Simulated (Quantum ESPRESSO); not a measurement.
# Bands of CdSe along high-symmetry lines

CdSe, cubic, space group F4̄3m (No. 216); a = 6.141 Å. These bands were computed with PBE in Quantum ESPRESSO (a plane-wave cutoff of 1415 eV). Dots are the computed points. Zero is the top of the valence band.

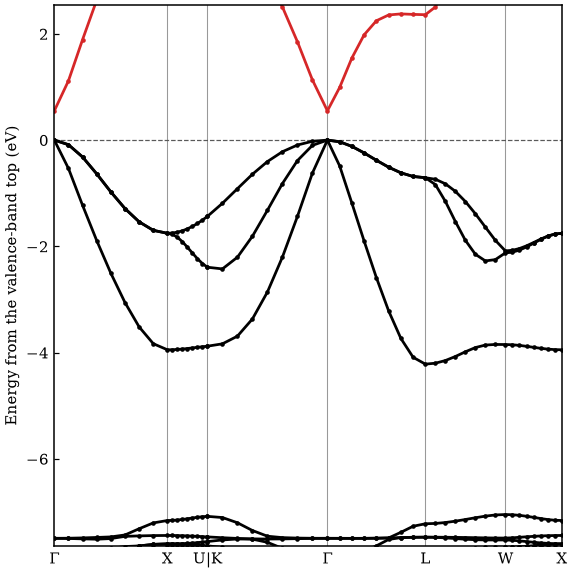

Both band edges lie at Γ on this path. The gap is 0.55 eV and direct on this path, to within 0.01 eV. The uppermost set of filled bands, three in number, spans 4.2 eV on these lines. Gaps from PBE tend to fall short of measured ones, often by a third or more. The run leaves out spin–orbit coupling, which splits some of these bands by up to a few tenths of an eV.

Measured cost of this study's runs, whether or not they are used above (Quantum ESPRESSO's pw.x, PBE, CdSe, 2 atoms, cutoff 104 Ry), all on 4 MPI ranks of Arm Neoverse V1, shared host:

| run | k-mesh | wall time |
| --- | --- | --- |
| SCF | 6×6×6 | 19 s |
| bands at fixed density | – | 13 s |

Each time is that of one step. Some steps read the files of earlier runs, which need not all be listed here.

[This study's Quantum ESPRESSO runs used version 7.5.]
